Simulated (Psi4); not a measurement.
**BLYP/aug-cc-pVTZ run of PN (phosphorus nitride)**

Aim: the vertical singlet–triplet gap of PN (phosphorus nitride) at BLYP/aug-cc-pVTZ, from 2 runs. 

The results are computed with Psi4 1.11.

2 further runs of the same task are left out: 2 that didn't finish.

**Measured values to compare with.**

NIST CCCBDB quotes, for the gas: dipole moment 2.75 D.

How close the calculation comes is told below.

**1. The system as given**

PN: 2 atoms, total charge 0, spin state singlet. As SMILES, `N#P`. Geometry: the measured bond length.

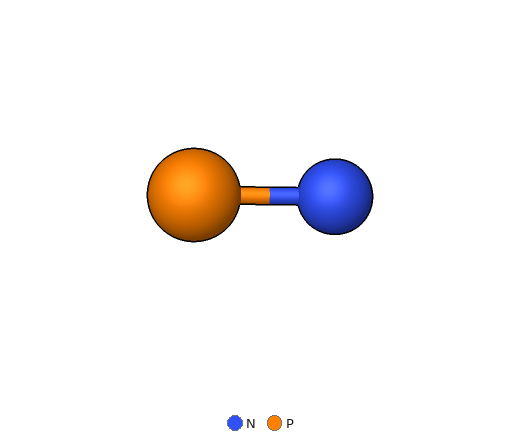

Viewed from a chosen angle; nitrogen blue, phosphorus orange.

**2. Energy and gradient at BLYP/aug-cc-pVTZ**

The input, np.in:

```
memory 1600 mb

molecule {
  0 1
  N      0.00000000     0.00000000     0.00000000
  P      0.00000000     0.00000000     2.81732843
  units au
  symmetry c1
  no_reorient
  no_com
}

set {
  basis aug-cc-pVTZ
  reference rks
  puream true
  e_convergence 1e-09
  d_convergence 1e-08
  scf_type pk
  dft_radial_points 99
  dft_spherical_points 590
}

result, w = gradient('blyp', return_wfn=True)
```

The run is started by

```
psi4 np.in np.out -n 1
```

np.out:

```text
[...]
  Running in c1 symmetry.
[...]
  Nuclear repulsion =   37.269350240433276
[...]
  Multiplicity = 1
[...]
  Nalpha       = 11
  Nbeta        = 11
[...]
    Number of basis functions: 96
[...]
   @RKS iter   1:  -395.48541822678709    2.12365e-01   1.20659e-02 DIIS/ADIIS
[...]
   @RKS iter  12:  -396.10410312541990   -1.13687e-12   1.06155e-09 DIIS
[...]
    Orbital Energies [Eh]
    ---------------------
    Doubly Occupied:
       1A    -76.438334     2A    -14.042328     3A     -6.355021
       4A     -4.581127     5A     -4.581127     6A     -4.575334
       7A     -0.773477     8A     -0.445768     9A     -0.300286
      10A     -0.300286    11A     -0.281695
[...]
  @RKS Final Energy:  -396.10410312541990
   => Energetics <=
    Nuclear Repulsion Energy =             37.2693502404332762
    One-Electron Energy =                -619.9410984884146956
    Two-Electron Energy =                 216.5953524092022633
    DFT Exchange-Correlation Energy =     -30.0277072866407266
    Empirical Dispersion Energy =           0.0000000000000000
    VV10 Nonlocal Energy =                  0.0000000000000000
    Total Energy =                       -396.1041031254198970
[...]
 Multipole Moments:
 ------------------------------------------------------------------------------------
     Multipole            Electronic (a.u.)      Nuclear  (a.u.)        Total (a.u.)
 ------------------------------------------------------------------------------------
 L = 1.  Multiply by 2.5417464519 to convert [e a0] to [Debye]
 Dipole X            :          0.0000000            0.0000000            0.0000000
 Dipole Y            :          0.0000000            0.0000000            0.0000000
 Dipole Z            :        -41.1838574           42.2599264            1.0760691
 Magnitude           :                                                    1.0760691
[...]
  -Total Gradient:
     Atom            X                  Y                   Z
    ------   -----------------  -----------------  -----------------
       1       -0.000000000000    -0.000000000000     0.019415712963
       2       -0.000000000000     0.000000000000    -0.019415604737
[...]
```

Run time: 13 s. Hardware: 1 thread of Intel Xeon 6975P-C (Granite Rapids), shared host; peak memory 0.87 GiB.

**3. The triplet**

The input, job.json:

```json
{
  "schema_name": "qcschema_input",
  "schema_version": 1,
  "molecule": {
    "schema_name": "qcschema_molecule",
    "schema_version": 2,
    "symbols": ["N", "P"],
    "geometry": [0.0, 0.0, 0.0, 0.0, 0.0, 2.81732843],
    "molecular_charge": 0,
    "molecular_multiplicity": 3,
    "fix_symmetry": "c1"
  },
  "driver": "gradient",
  "model": {
    "method": "blyp",
    "basis": "aug-cc-pVTZ"
  },
  "keywords": {
    "reference": "uks",
    "puream": true,
    "e_convergence": 1e-09,
    "d_convergence": 1e-08,
    "scf_type": "pk",
    "dft_radial_points": 99,
    "dft_spherical_points": 590,
    "maxiter": 200
  }
}
```

The run is started by

```
psi4 --qcschema job.json -n 1 --memory 1600MB
```

stdout:

```text
[...]
  Running in c1 symmetry.
[...]
  Nuclear repulsion =   37.269350240433290
[...]
  Multiplicity = 3
[...]
  Nalpha       = 12
  Nbeta        = 10
[...]
    Number of basis functions: 96
[...]
   @UKS iter   1:  -395.41703349855453    2.80750e-01   1.11981e-02 ADIIS/DIIS
[...]
   @UKS iter  13:  -395.95797785122647   -1.30171e-11   8.42970e-09 DIIS
[...]
   @S^2 Observed:                2.008624659E+00
[...]
    Orbital Energies [Eh]
    ---------------------
    Alpha Occupied:
       1A    -76.459045     2A    -14.076280     3A     -6.370090
       4A     -4.598364     5A     -4.596592     6A     -4.591258
       7A     -0.810542     8A     -0.482126     9A     -0.349342
      10A     -0.323000    11A     -0.322630    12A     -0.142941
    Alpha Virtual:
      13A     -0.136662    14A     -0.010997    15A      0.005026
      16A      0.030870    17A      0.033578    18A      0.054744
      19A      0.094189    20A      0.096214    21A      0.097652
      22A      0.098179    23A      0.099919    24A      0.181423
      25A      0.182624    26A      0.184277    27A      0.256654
[...]
  @UKS Final Energy:  -395.95797785122647
   => Energetics <=
    Nuclear Repulsion Energy =             37.2693502404332904
    One-Electron Energy =                -619.4364710602844752
    Two-Electron Energy =                 216.2446136034558606
    DFT Exchange-Correlation Energy =     -30.0354706348310643
    Empirical Dispersion Energy =           0.0000000000000000
    VV10 Nonlocal Energy =                  0.0000000000000000
    Total Energy =                       -395.9579778512264738
[...]
 Multipole Moments:
 ------------------------------------------------------------------------------------
     Multipole            Electronic (a.u.)      Nuclear  (a.u.)        Total (a.u.)
 ------------------------------------------------------------------------------------
 L = 1.  Multiply by 2.5417464519 to convert [e a0] to [Debye]
 Dipole X            :         -0.0000000            0.0000000           -0.0000000
 Dipole Y            :          0.0000000            0.0000000            0.0000000
 Dipole Z            :          0.9058204           -0.4240837            0.4817367
 Magnitude           :                                                    0.4817367
[...]
  -Total Gradient:
     Atom            X                  Y                   Z
    ------   -----------------  -----------------  -----------------
       1        0.000000000000     0.000000000000     0.078252509600
       2        0.000000000000     0.000000000000    -0.078252189231
[...]
```

The result, in JSON:

```text
{
 "driver": "gradient",
 "model": {
  "method": "blyp",
  "basis": "aug-cc-pVTZ"
 },
 "success": true,
 "return_result": [6.7433316562927335e-15, 3.242564736478676e-14, 0.07825250960021957, 3.44472273620346e-13, 1.612195550013683e-13, -0.07825218923070687],
 "properties": {
  "calcinfo_nbasis": 96,
  "calcinfo_nmo": 96,
  "calcinfo_nalpha": 12,
  "calcinfo_nbeta": 10,
  "calcinfo_natom": 2,
  "nuclear_repulsion_energy": 37.26935024043329,
  "return_energy": -395.9579778512265,
  "return_gradient": [6.7433316562927335e-15, 3.242564736478676e-14, 0.07825250960021957, 3.44472273620346e-13, 1.612195550013683e-13, -0.07825218923070687],
  "scf_one_electron_energy": -619.4364710602845,
  "scf_two_electron_energy": 216.24461360345586,
  "scf_xc_energy": -30.035470634831064,
  "scf_dipole_moment": [-1.0377284973320578e-13, 2.9380393124355505e-14, 0.4817366983979604],
  "scf_total_energy": -395.9579778512265,
  "scf_total_gradient": [6.7433316562927335e-15, 3.242564736478676e-14, 0.07825250960021957, 3.44472273620346e-13, 1.612195550013683e-13, -0.07825218923070687],
  "scf_iterations": 13
 }
}
```

Run time: 16 s. Hardware: 1 thread of Intel Xeon 6975P-C (Granite Rapids), shared host; peak memory 0.87 GiB.

**4. Outcome**

At BLYP/aug-cc-pVTZ:

```
                                        quantity          value
                           singlet: total energy  -396.10410 Eh
                          singlet: dipole moment         2.74 D
                            singlet: HOMO energy       -7.67 eV
                            singlet: LUMO energy       -3.25 eV
                          singlet: HOMO–LUMO gap        4.41 eV
               singlet: largest force on an atom     0.998 eV/Å
                           triplet: total energy  -395.95798 Eh
                          triplet: dipole moment         1.22 D
     triplet: HOMO energy (highest over α and β)       -3.89 eV
                                   triplet: ⟨S²⟩          2.009
               triplet: largest force on an atom     4.024 eV/Å
vertical energy of the triplet above the singlet       3.976 eV
```

In words: At this shape the triplet lies 3.98 eV (384 kJ/mol) above the singlet. The largest force (singlet) is 1.00 eV/Å: the shape isn't a stationary point for this species at this level. At BLYP/aug-cc-pVTZ: The measured dipole moment is 2.75 D (NIST CCCBDB); the computed value is 0.01 D (0.5 %) too low.
